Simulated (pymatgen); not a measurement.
# Powder pattern of CeFe₄P₁₂

CeFe₄P₁₂ in the cubic space group Im3̄, a = 7.751 Å (computed by DFT). This is a computed pattern, not a measured one: kinematic neutron intensities for neutrons of 1.494 Å from 5° to 65°, with B factors of 1.1 to 1.4 Å², nuclear scattering alone. Lines under 0.5 % of the strongest are left out.

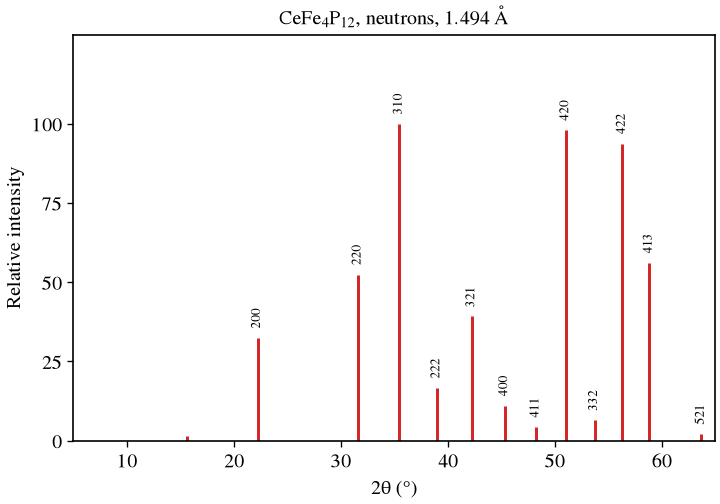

The strongest line is (310) at 2θ = 35.49°, which by Bragg's law belongs to a spacing of 2.451 Å. The next strongest, (420) at 51.06°, reaches 98 % of it. For every line h + k + l is even: the cell is body-centred, and the other reflections cancel. The first line, (110) at 15.67°, comes from the widest-spaced planes that reflect noticeably, 5.481 Å apart. In a cubic cell a = d√(h² + k² + l²); (220) at 31.64° has d = 2.7406 Å and so gives a = 2.7406 × √8 = 7.752 Å.

The run (pymatgen, neutron powder pattern, CeFe4P12) took 1.3 s on 1 thread of Arm Neoverse V2, shared host.
